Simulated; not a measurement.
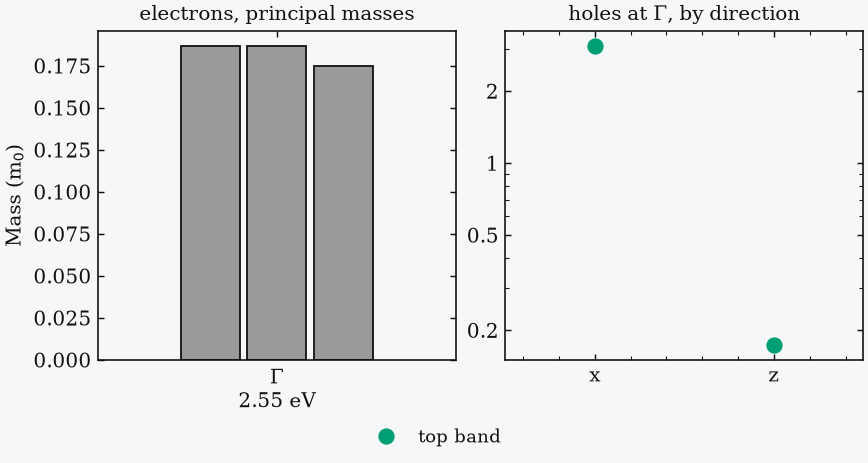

Effective masses at the band extrema of wurtzite MgSe, space group P6_3mc (No. 186), 4 atoms in the cell, in a cell relaxed beforehand (a = 4.172 Å, c = 6.715 Å (hexagonal axes)), in units of the free-electron mass, from finite differences of the levels. Left, the three principal masses of each conduction valley, with its energy above the valence top; right, the masses of the band at the valence top.

Computed with an electronic-structure code: LDA, all-electron LAPW, no spin polarisation, no spin-orbit coupling, 6×6×4 k mesh.

> What are the masses of the lowest valley?

It lies at Γ, 2.55 eV above the valence top, with one mass of 0.175 and two of 0.187. Its 1 equivalent valley gives a density-of-states mass N^(2/3) (m1 m2 m3)^(1/3) = 0.183.

> How do the hole masses depend on direction?

Along x (in the plane) 3.1; along z (along c) 0.174.

Not shown: two further valence bands at Γ, 0.088 eV under the top.

Spin-orbit coupling is left out, which matters for Se. LDA, GGA and most meta-GGA functionals understate gaps. The usual form of MgSe is rocksalt. An understated gap makes light masses too light.

Time and hardware: the run behind this (4 atoms in its input) took 15 s on one thread of Intel Xeon 6975P-C (Granite Rapids), with a peak memory of 0.36 GiB. Command: `dft run input.yaml --threads 1 --pin off --max-ram 3072MiB --backend cpu --events-out ev --progress --plain --runs-dir out`. The host was shared with other jobs. The program was a development build.
